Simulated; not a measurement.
**Migration of B in Al2Cu**

How high is the barrier in Al2Cu when B trades places with a neighbouring Al vacancy? Supercell of 12 sites; relaxed ends, then a climbing-image band.

Computed with an electronic-structure code (DFT PBE, scalar-relativistic, plane waves, PAW, unless a step's input says otherwise).

2 further runs of the same task are left out: 2 set aside as unsound or not needed.

### Step 1. The system as given

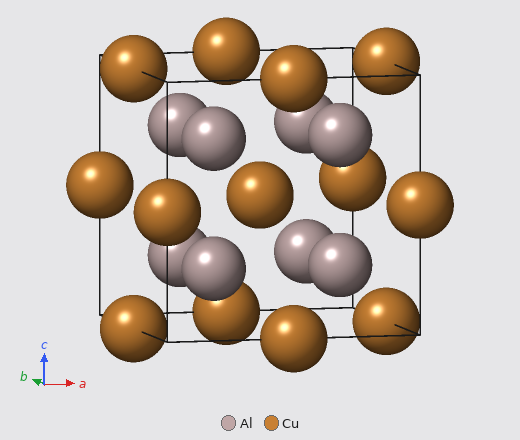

The starting structure, seen slightly off an axis (aluminium light grey, copper orange). Atoms on the faces are drawn again on the opposite ones. The cell drawn here is the conventional one.

Coordinates:

```xyz
3
Lattice="-2.0446 2.0446 2.8912 2.0446 -2.0446 2.8912 2.0446 2.0446 -2.8912" Properties=species:S:1:pos:R:3 pbc="T T T"
Al    0.0000    2.0446    1.4456
Al    2.0446    0.0000    1.4456
Cu    0.0000    0.0000    2.8912
```

It goes back to an entry of the Materials Project, which need not be the stable form.

It is the result of an earlier relaxation at this level (volume 16.12 Å³/atom; gap on the mesh: none (metal)).

### Step 2. Relaxing the first end

The supercell's rows are -1 -1 0; -1 1 0; -1 -1 -2 in vectors of the relaxed cell. Atom 1 is the B that will move.

input.yaml reads:

```yaml
crystal:
  lattice:
    - [0.0, 0.0, -5.7824626538]
    - [4.0892560504, -4.0892560504, 0.0]
    - [-4.0892560504, -4.0892560504, 0.0]
  atoms:
    - { symbol: B, position: [0.25, 0.75, 0.25] }
    - { symbol: Al, position: [0.75, 0.25, 0.25] }
    - { symbol: Al, position: [0.25, 0.25, 0.75] }
    - { symbol: Al, position: [0.75, 0.75, 0.75] }
    - { symbol: Al, position: [0.25, 0.25, 0.25] }
    - { symbol: Al, position: [0.25, 0.75, 0.75] }
    - { symbol: Al, position: [0.75, 0.25, 0.75] }
    - { symbol: Cu, position: [0.5, 0.0, 0.0] }
    - { symbol: Cu, position: [0.0, 0.5, 0.0] }
    - { symbol: Cu, position: [0.5, 0.5, 0.5] }
    - { symbol: Cu, position: [0.0, 0.0, 0.5] }
basis:
  ecutwfc: 420
  xc_grid: 2
kpoints:
  mp_grid: { grid: [4, 4, 4], shift: [0.5, 0.5, 0.5] }
hamiltonian:
  xc: pbe
scf:
  occupations: { method: gaussian, width: 0.1 }
output:
  forces: true
  stress: false
  eigenvalues: true
  write_density: true
  write_potential: true
  elf: true
  volumetric_format: npy
relax:
  adjacent_minimum: "off"
  f_tol: 0.02
  max_steps: 60
```

On the command line:

```sh
$ dft run input.yaml --threads 4 --pin off --max-ram 10240MiB --backend cpu --events-out ev --progress --plain --runs-dir out
```

Log, shortened:

```text
Warning: RAYON_NUM_THREADS=4 ignored (pool sized by the plan → 4); use --threads N
[...]
Pseudopotentials: kind: paw
Pseudopotential: B, paw, valence charge 3, recommended cutoff 420 eV (normal), B.paw
Pseudopotential: Al, paw, valence charge 3, recommended cutoff 420 eV (normal), Al.paw
Pseudopotential: Cu, paw, valence charge 19, recommended cutoff 420 eV (normal), Cu.paw
Functional definition: PBE
[...]
Crystal: 11 atoms, lattice volume = 193.389 Å³
Basis set: ecut = 420 eV, 3791 PW (Γ), exchange–correlation on 80×80×80 points (8 copies of the dense FFT grid, shifted against one another)
Bands: 60, of which v1, the nominal top of the filled ones, is band 49 counted from 1 (48 counted from 0)
Symmetry: 8 space group operations
Space group: P-42m (ITA 111), of the structure as read, at distance tolerance 5.8e-5 Å
k-points: 6 of 64 (time reversal used)
[...]
SCF iter   1: F=—  HF=-29878.820260 eV  |F-HF|=—  |Δ(HF+E_count)|=         —  Δρ=2.28e-3  dr2=2.70e-2  ethr=1.77e-3  ⟨swp⟩=7.7  Hψ=1565  notcnv=0
[...]
relax step   1: F+E_penalty+E_count = -29878.81828648 eV  Δ(F+E_penalty+E_count) = +0.000e0 eV  max|allowed force component| = 6.255e-1 eV/Å  Δτ_max = 0.0000 Å  (6 SCF iters, dr2 threshold 1.00e-5 eV, accepted)
[...]
relax step   3: F+E_penalty+E_count = -29879.17063314 eV  Δ(F+E_penalty+E_count) = -1.831e-1 eV  max|allowed force component| = 8.964e-2 eV/Å  Δτ_max = 0.1452 Å  (6 SCF iters, dr2 threshold 1.28e-5 eV, accepted)
[...]
relax step   4: F+E_penalty+E_count = -29879.17940014 eV  Δ(F+E_penalty+E_count) = -8.767e-3 eV  max|allowed force component| = 1.815e-2 eV/Å  Δτ_max = 0.0348 Å  (7 SCF iters, dr2 threshold 5.02e-7 eV, accepted)
```

### Step 3. More of the same log: B on a Al site beside a Al vacancy, charge +0, atoms relaxed

The log, continued, shortened:

```text
[...]
SCF iter   1: F=—  HF=-29879.178949 eV  |F-HF|=—  |Δ(HF+E_count)|=         —  Δρ=1.22e-5  dr2=2.75e-7  ethr=2.84e-10  ⟨swp⟩=1.0  Hψ=876  notcnv=0
[...]
SCF iter   6: F=-29879.179400 eV  HF=-29879.179400 eV  |F-HF|=1.46e-11  |Δ(HF+E_count)|=  6.55e-11  Δρ=1.36e-7  dr2=6.18e-11  ethr=1.00e-12  ⟨swp⟩=4.5  Hψ=1738  notcnv=0
[...]
relax step   5: F+E_penalty+E_count = -29879.17940031 eV  Δ(F+E_penalty+E_count) = -1.713e-7 eV  max|allowed force component| = 1.825e-2 eV/Å  Δτ_max = 0.0000 Å  (6 SCF iters, accepted)
SCF converged after 6 iterations
Free energy (F): -29879.179400 eV
[...]
E sigma→0 (E₀):  -29879.164619 eV
Entropy (-TS):   -0.029563 eV (-2.688 meV/atom)
Fermi energy:    7.564581 eV
[...]
--- Forces (eV/Å), atoms counted from 1 ---
  atom   1  B      0.00000000     0.00000000    -0.00000000
  atom   2  Al     0.00000000     0.00000000    -0.00000000
[...]
  atom   8  Cu    -0.01825203     0.00000000    -0.00099514
[...]
--- Band table (eV; the first three rows and the last of 6) ---
[...]
--- Relaxed structure (5 steps of the walk, 5 accepted, 0 SCFs on fresh bases) ---
  F+E_penalty+E_count = -29879.17940031 eV   max|allowed force component| = 1.825e-2 eV/Å
  atoms:
    - { symbol: B, position: [0.25, 0.75, 0.24999999999999994] }
    - { symbol: Al, position: [0.75, 0.25, 0.25] }
    - { symbol: Al, position: [0.25, 0.24999999999999994, 0.75] }
    - { symbol: Al, position: [0.75, 0.75, 0.75] }
    - { symbol: Al, position: [0.25, 0.25, 0.25] }
    - { symbol: Al, position: [0.25, 0.75, 0.75] }
    - { symbol: Al, position: [0.75, 0.24999999999999994, 0.75] }
    - { symbol: Cu, position: [0.4834585836029563, -0.0268125974544527, 0.0268125974544527] }
    - { symbol: Cu, position: [0.016541416397043707, 0.5268125974544526, 0.02681259745445269] }
    - { symbol: Cu, position: [0.4834585836029562, 0.5268125974544527, 0.4731874025455473] }
    - { symbol: Cu, position: [0.016541416397043707, -0.02681259745445272, 0.47318740254554725] }
```

Run time: 14 s. Hardware: 4 threads of Intel Xeon at 2.70GHz, shared host; peak memory 0.56 GiB.

Relaxation path:

| step | energy from step 1 (eV/cell) | largest force component (eV/Å) |
| --- | --- | --- |
| 1 | 0.0000 | 0.6255 |
| 2 | -0.1693 | 0.4526 |
| 3 | -0.3523 | 0.0896 |
| 4 | -0.3611 | 0.0181 |
| 5 | -0.3611 | 0.0183 |

Step 1 is the start. Step 5 solves the same geometry again.

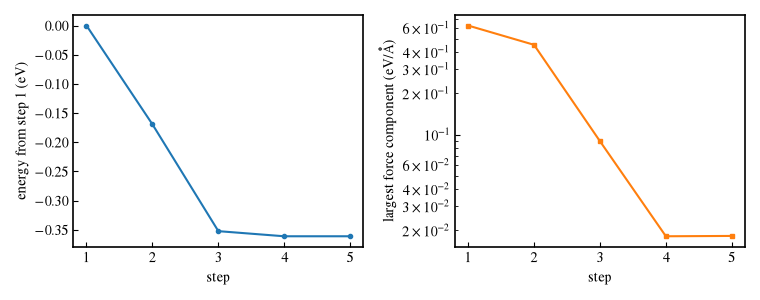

How energy and force went from step to step.

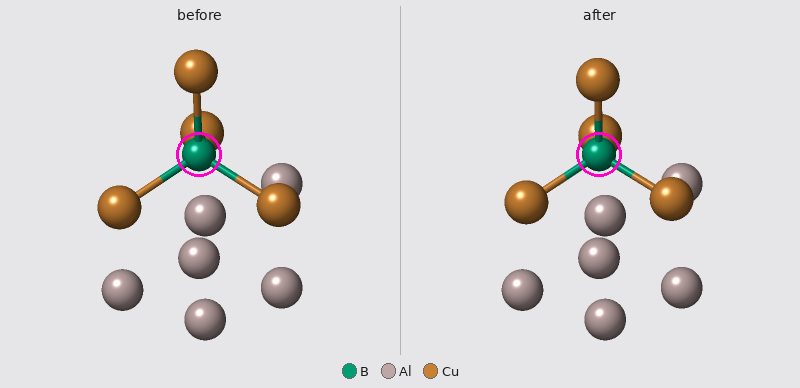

Before and after, at one scale. Each atom of the cell is drawn once, at one copy chosen for all pictures, so bonds across the cell's faces may be missing.

The largest move, 0.24 Å, is shared by several atoms, Cu9 among them.

The maps below use the cell's axes, with the origin moved to put the defect at the centre.

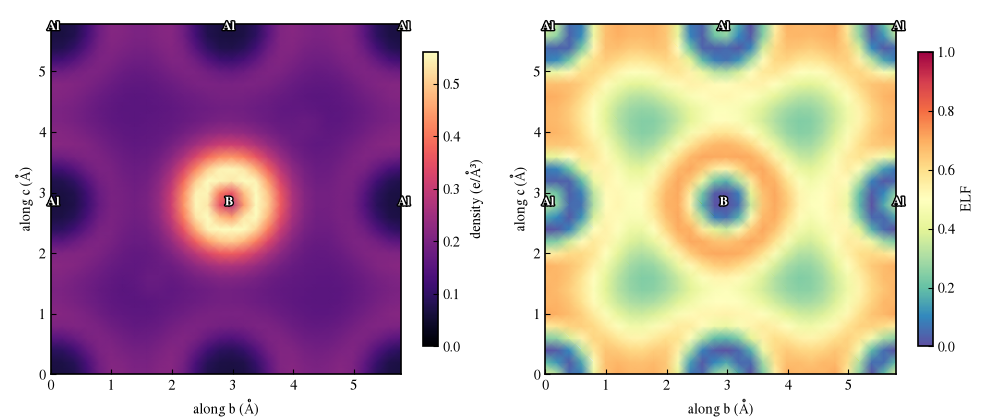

Density (left) and ELF (right) in a lattice plane of the grid's cell (edges 5.78 and 5.78 Å, at 0.491 of the third edge), which holds B and Al. Only atoms in the plane are labelled. Both are smooth fields of the valence electrons: close to the nuclei they are not physical.

The highest ELF values outside the cores: 0.80 on the B–Cu line, 0.7 Å from B; 0.80 in the shell around B, 0.7 Å from B; 0.74 on the Al–Cu line, 1.0 Å from Al.

### Step 4. The cell after the jump, relaxed

B now sits on the site that was empty.

Edit input.yaml of step 2 so:

```diff
@@ -6,3 +6,3 @@
   atoms:
-    - { symbol: B, position: [0.25, 0.75, 0.25] }
+    - { symbol: B, position: [-0.25, 0.75, 0.25] }
     - { symbol: Al, position: [0.75, 0.25, 0.25] }
```

On the command line:

```sh
$ dft run input.yaml --threads 4 --pin off --max-ram 10240MiB --backend cpu --events-out ev --progress --plain --runs-dir out
```

Log, shortened:

```text
Warning: RAYON_NUM_THREADS=4 ignored (pool sized by the plan → 4); use --threads N
[...]
[... 5 set-up lines as earlier in the session ...]
[...]
Crystal: 11 atoms, lattice volume = 193.389 Å³
Basis set: ecut = 420 eV, 3791 PW (Γ), exchange–correlation on 80×80×80 points (8 copies of the dense FFT grid, shifted against one another)
Bands: 60, of which v1, the nominal top of the filled ones, is band 49 counted from 1 (48 counted from 0)
[... 2 set-up lines as earlier in the session ...]
k-points: 6 of 64 (time reversal used)
[...]
SCF iter   1: F=—  HF=-29878.820260 eV  |F-HF|=—  |Δ(HF+E_count)|=         —  Δρ=2.28e-3  dr2=2.70e-2  ethr=1.77e-3  ⟨swp⟩=8.0  Hψ=1556  notcnv=0
[...]
relax step   1: F+E_penalty+E_count = -29878.81828648 eV  Δ(F+E_penalty+E_count) = +0.000e0 eV  max|allowed force component| = 6.255e-1 eV/Å  Δτ_max = 0.0000 Å  (6 SCF iters, dr2 threshold 1.00e-5 eV, accepted)
[...]
relax step   3: F+E_penalty+E_count = -29879.17063452 eV  Δ(F+E_penalty+E_count) = -1.831e-1 eV  max|allowed force component| = 8.963e-2 eV/Å  Δτ_max = 0.1452 Å  (6 SCF iters, dr2 threshold 1.28e-5 eV, accepted)
[...]
relax step   4: F+E_penalty+E_count = -29879.17940016 eV  Δ(F+E_penalty+E_count) = -8.766e-3 eV  max|allowed force component| = 1.815e-2 eV/Å  Δτ_max = 0.0348 Å  (7 SCF iters, dr2 threshold 5.02e-7 eV, accepted)
[...]
SCF iter   2: F=—  HF=-29879.179400 eV  |F-HF|=—  |Δ(HF+E_count)|=   4.52e-4  Δρ=5.13e-6  dr2=1.41e-7  ethr=2.97e-10  ⟨swp⟩=2.0  Hψ=532  notcnv=0
```

### Step 5. The log goes on: B after trading places with the vacancy, charge +0, atoms relaxed

The log, continued:

```text
iter 3 did not close the SCF: its close was put off for the readings that it lacked (scf_convergence_deferred on its scf_iter line)
SCF iter   3: F=-29879.179400 eV  HF=-29879.179400 eV  |F-HF|=7.61e-9  |Δ(HF+E_count)|=   9.29e-9  Δρ=3.97e-6  dr2=7.95e-8  ethr=1.45e-10  ⟨swp⟩=1.0  Hψ=334  notcnv=0
iter 4 did not close the SCF: its close was put off for the readings that it lacked (scf_convergence_deferred on its scf_iter line)
SCF iter   4: F=-29879.179400 eV  HF=-29879.179400 eV  |F-HF|=4.87e-9  |Δ(HF+E_count)|=   1.40e-8  Δρ=2.15e-6  dr2=6.53e-9  ethr=8.20e-11  ⟨swp⟩=2.0  Hψ=530  notcnv=0
iter 5 did not close the SCF: its close was put off for the readings that it lacked (scf_convergence_deferred on its scf_iter line)
SCF iter   5: F=-29879.179400 eV  HF=-29879.179400 eV  |F-HF|=1.24e-10  |Δ(HF+E_count)|=  3.17e-10  Δρ=3.31e-7  dr2=6.30e-10  ethr=6.73e-12  ⟨swp⟩=2.0  Hψ=433  notcnv=0
SCF iter   6: F=-29879.179400 eV  HF=-29879.179400 eV  |F-HF|=1.46e-11  |Δ(HF+E_count)|=  6.18e-11  Δρ=1.38e-7  dr2=6.28e-11  ethr=1.00e-12  ⟨swp⟩=4.5  Hψ=1738  notcnv=0
SCF 5 converged in 6 iterations: F = -29879.179400 eV  dr2 = 6.28e-11
relax step   5: F+E_penalty+E_count = -29879.17940035 eV  Δ(F+E_penalty+E_count) = -1.867e-7 eV  max|allowed force component| = 1.825e-2 eV/Å  Δτ_max = 0.0000 Å  (6 SCF iters, accepted)
SCF converged after 6 iterations
Free energy (F): -29879.179400 eV
Harris-Foulkes:  -29879.179400 eV  (|F-HF|=1.46e-11)
Internal energy: -29879.149838 eV  (E = F + TS)
E sigma→0 (E₀):  -29879.164619 eV
Entropy (-TS):   -0.029563 eV (-2.688 meV/atom)
Fermi energy:    7.564581 eV
--- Per-component energies (eV) ---
  E_band       = -2103.013533
  E_kinetic    = 1362.356500
  E_local      = -24059.830897  (includes V_loc(G=0)·N_el)
  E_nonlocal   = 1612.369285
  E_hartree    = 10723.711692
  E_xc         = -620.471730
  E_vxc        = -663.158223  (∫ρ·V_xc dr)
  E_paw        = -9517.171819  (= ΣΔE_a)
  E_vpaw       = -1802.174095  (= ΣTr[D̂ρ^β])
  E_aug_tail   = 0.001119  (compensation charges beyond the density's cutoff)
  E_ewald      = -9380.113987
  E_smearing   = -0.029563  (= −TS)
  E_closure    = 0.000000  (closes the sum)
  Σ components = -29879.179400   (vs F -29879.179400, Δ=0.00e0)
--- Forces (eV/Å), atoms counted from 1 ---
  atom   1  B     -0.00000000     0.00000000     0.00000000
  atom   2  Al    -0.00000000    -0.00000000     0.00000000
  atom   3  Al     0.00000000     0.00000000    -0.00000000
  atom   4  Al    -0.00000000     0.00000000     0.00000000
  atom   5  Al    -0.00000000    -0.00000000    -0.00000000
  atom   6  Al    -0.00000000     0.00000000    -0.00000000
  atom   7  Al     0.00000000     0.00000000     0.00000000
  atom   8  Cu    -0.01825108     0.00000000     0.00099610
  atom   9  Cu     0.00000000    -0.01825108    -0.00099610
  atom  10  Cu     0.01825108    -0.00000000     0.00099610
  atom  11  Cu     0.00000000     0.01825108    -0.00099610
  max |Σ_I F_I| component: 6.94e-17 eV/Å
--- Band table (eV; the first three rows and the last of 6) ---
  k-point 0: bands = ["-105.6709", "-105.6709", "-105.6709", "-105.6709", "-63.0848", "-63.0847", "-63.0847", "-63.0847", "-63.0404", "-63.0402", "-63.0402", "-63.0401", "-62.9507", "-62.9506", "-62.9505", "-62.9505", "-1.7310", "0.9041", "1.2615", "1.7492", "2.5747", "2.9759", "3.0959", "3.1122", "3.1464", "3.6357", "3.7236", "3.7499", "3.9862", "4.0652", "4.1041", "4.1435", "4.1805", "4.1985", "4.2676", "4.3059", "4.3307", "4.3516", "4.3729", "4.3749", "4.5290", "4.5664", "5.1024", "5.4717", "5.5566", "6.1598", "6.3150", "6.9763", "7.2028", "8.0962", "8.7437", "8.7821", "9.7713", "10.0578", "10.2258", "10.5331", "10.6699", "10.9553", "12.0530", "12.2602"]
  k-point 1: bands = ["-105.6709", "-105.6709", "-105.6709", "-105.6709", "-63.0848", "-63.0847", "-63.0847", "-63.0847", "-63.0404", "-63.0402", "-63.0402", "-63.0401", "-62.9507", "-62.9506", "-62.9505", "-62.9505", "-1.2162", "-0.1862", "1.3862", "1.9670", "2.1930", "2.8403", "3.2615", "3.3609", "3.4434", "3.6511", "3.7219", "3.7902", "3.8645", "3.9357", "4.0020", "4.0512", "4.1331", "4.1726", "4.2414", "4.2587", "4.2849", "4.3163", "4.3700", "4.3859", "4.4406", "4.8077", "5.0301", "5.6042", "5.9256", "6.1958", "6.5988", "6.9887", "7.2972", "7.5137", "8.6806", "9.0073", "9.3275", "9.8191", "10.7030", "10.9706", "11.3189", "11.9829", "12.2621", "12.7105"]
  k-point 2: bands = ["-105.6709", "-105.6709", "-105.6709", "-105.6709", "-63.0848", "-63.0847", "-63.0847", "-63.0846", "-63.0404", "-63.0402", "-63.0402", "-63.0401", "-62.9507", "-62.9506", "-62.9505", "-62.9505", "-0.7113", "0.2590", "0.2813", "1.1120", "2.3581", "2.8119", "3.0893", "3.5106", "3.6034", "3.7089", "3.7766", "3.8118", "3.9284", "3.9772", "3.9885", "4.0811", "4.1145", "4.1262", "4.2132", "4.2421", "4.2536", "4.2786", "4.3628", "4.3922", "4.5584", "4.8329", "5.0673", "5.5712", "6.1345", "6.1810", "6.5997", "7.4739", "7.6303", "7.8624", "7.8897", "9.3951", "9.4779", "10.7284", "10.9560", "11.2689", "11.4119", "11.6330", "12.3251", "12.7609"]
  k-point 5: bands = ["-105.6709", "-105.6709", "-105.6709", "-105.6709", "-63.0847", "-63.0847", "-63.0847", "-63.0847", "-63.0404", "-63.0402", "-63.0402", "-63.0402", "-62.9507", "-62.9506", "-62.9505", "-62.9505", "-0.3024", "0.4110", "0.6404", "1.0059", "1.6457", "1.9550", "2.3543", "3.6272", "3.6720", "3.7591", "3.8291", "3.8454", "3.9066", "3.9773", "3.9987", "4.0571", "4.2074", "4.2118", "4.2350", "4.2753", "4.2963", "4.3166", "4.3300", "4.3464", "4.3898", "4.4176", "4.4946", "5.0338", "7.1760", "7.4354", "7.7865", "8.0770", "8.2541", "8.4051", "9.2306", "9.3124", "9.6432", "10.2635", "10.6055", "11.0287", "11.1560", "11.2423", "11.5514", "12.3635"]
--- Relaxed structure (5 steps of the walk, 5 accepted, 0 SCFs on fresh bases) ---
  F+E_penalty+E_count = -29879.17940035 eV   max|allowed force component| = 1.825e-2 eV/Å
  atoms:
    - { symbol: B, position: [-0.25, 0.75, 0.24999999999999994] }
    - { symbol: Al, position: [0.75, 0.25, 0.25] }
    - { symbol: Al, position: [0.25, 0.24999999999999994, 0.75] }
    - { symbol: Al, position: [0.75, 0.75, 0.75] }
    - { symbol: Al, position: [0.25, 0.25, 0.25] }
    - { symbol: Al, position: [0.25, 0.75, 0.75] }
    - { symbol: Al, position: [0.75, 0.24999999999999994, 0.75] }
    - { symbol: Cu, position: [0.5165414426848689, -0.026812652424052976, 0.026812652424052976] }
    - { symbol: Cu, position: [-0.01654144268486899, 0.526812652424053, 0.026812652424052952] }
    - { symbol: Cu, position: [0.5165414426848689, 0.526812652424053, 0.47318734757594705] }
    - { symbol: Cu, position: [-0.01654144268486899, -0.02681265242405298, 0.47318734757594705] }
```

Run time: 14 s. Hardware: 4 threads of Intel Xeon at 2.70GHz, shared host; peak memory 0.57 GiB.

The steps of the relaxation:

| step | energy from step 1 (eV/cell) | largest force component (eV/Å) |
| --- | --- | --- |
| 1 | 0.0000 | 0.6255 |
| 2 | -0.1693 | 0.4526 |
| 3 | -0.3523 | 0.0896 |
| 4 | -0.3611 | 0.0181 |
| 5 | -0.3611 | 0.0183 |

Step 1 is the start. Step 5 solves the same geometry again.

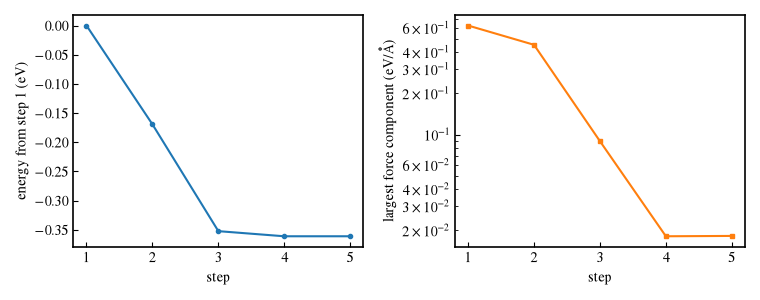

How energy and force went from step to step.

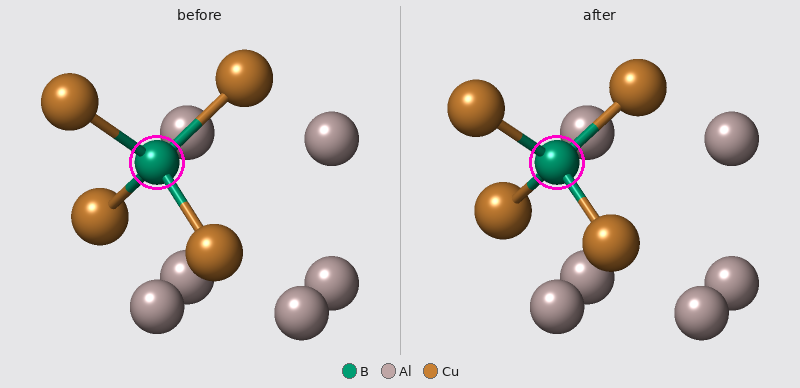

The structure before (left) and after (right), drawn at the same scale. Each atom of the cell is drawn once, at one copy chosen for all pictures, so bonds across the cell's faces may be missing.

The largest move, 0.24 Å, is shared by several atoms, Cu9 among them.

The maps below use the cell's axes, with the origin moved to put the defect at the centre.

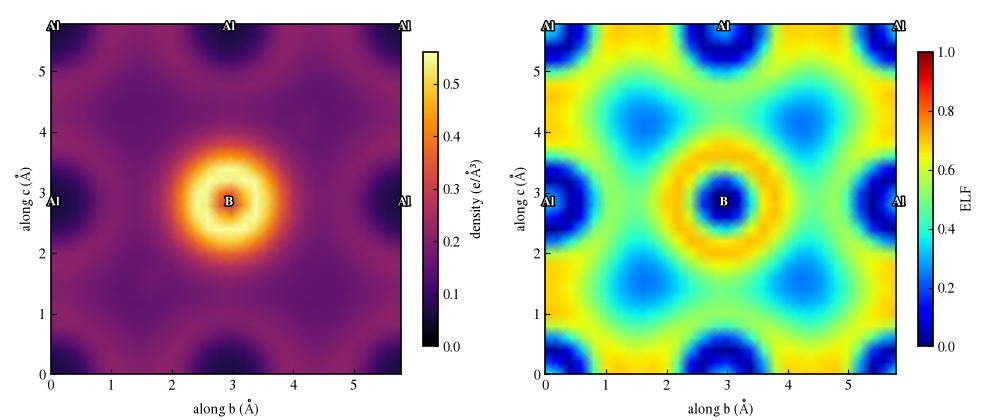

Density (left) and ELF (right) in a lattice plane of the grid's cell (edges 5.78 and 5.78 Å, at 0.509 of the third edge), which holds B and Al. Only atoms in the plane are labelled. Both are smooth fields of the valence electrons: close to the nuclei they are not physical.

The highest ELF values outside the cores: 0.80 on the B–Cu line, 0.7 Å from B; 0.80 in the shell around B, 0.7 Å from B; 0.74 on the Al–Cu line, 1.0 Å from Al.

(Part 1 of 2 ends here.)
